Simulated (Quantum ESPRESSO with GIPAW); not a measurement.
# ¹⁵N powder pattern of Be₃N₂ at rest

Be₃N₂, hexagonal, space group P6₃/mmc (No. 194). The magnetic shielding tensors come from a GIPAW calculation (PBEsol, Quantum ESPRESSO), after the atoms had been relaxed in the given cell. The plot shows what one of the N sites, N(1), would give in a powder that doesn't spin, from the shielding tensor alone; couplings to other nuclei are left out, and 1.4 ppm of broadening is added. No reference line is used, so all values count from the isotropic shift.

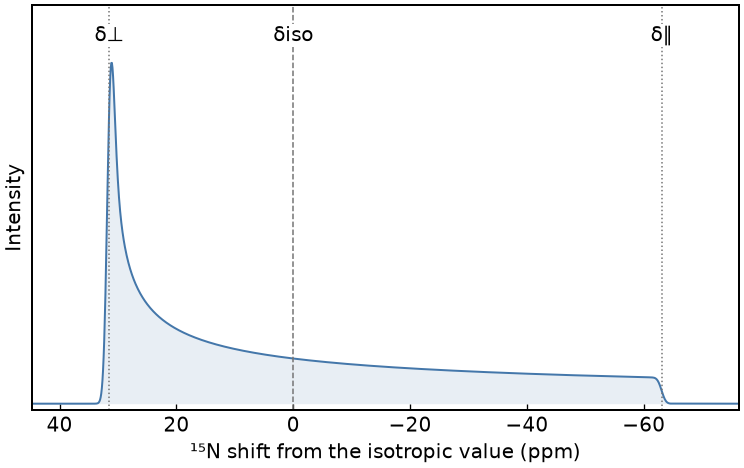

N(1) has five Be at 1.64 to 1.67 Å. Two of the three principal shifts coincide, so the pattern has one high edge at δ⊥ = 31.5 ppm, where the field lies across the unique axis, and runs out at δ∥ = −63.1 ppm, where it lies along it. Far more crystallites have the axis across the field than along it, which is why the edge at δ⊥ is the high one. The span is 94.6 ppm and the skew 1.00. Fast spinning at the magic angle would gather all this into one line at zero, the mean of the three. Whether Be₃N₂ takes this structure at room conditions isn't tested here.

Measured cost of this study's runs, whether or not they are used above (PBEsol, Be3N2, 10 atoms, k-mesh 9×9×3, cutoff 55 Ry), all on 4 MPI ranks of Arm Neoverse V1, shared host:

| program | run | wall time |
| --- | --- | --- |
| Quantum ESPRESSO's pw.x | SCF | 40 s |
| Quantum ESPRESSO's gipaw.x | NMR shieldings | 2.9 min |

Each time is that of one step. Some steps read the files of earlier runs, which need not all be listed here.

[This study's Quantum ESPRESSO runs used a patched development version (8.0dev).]
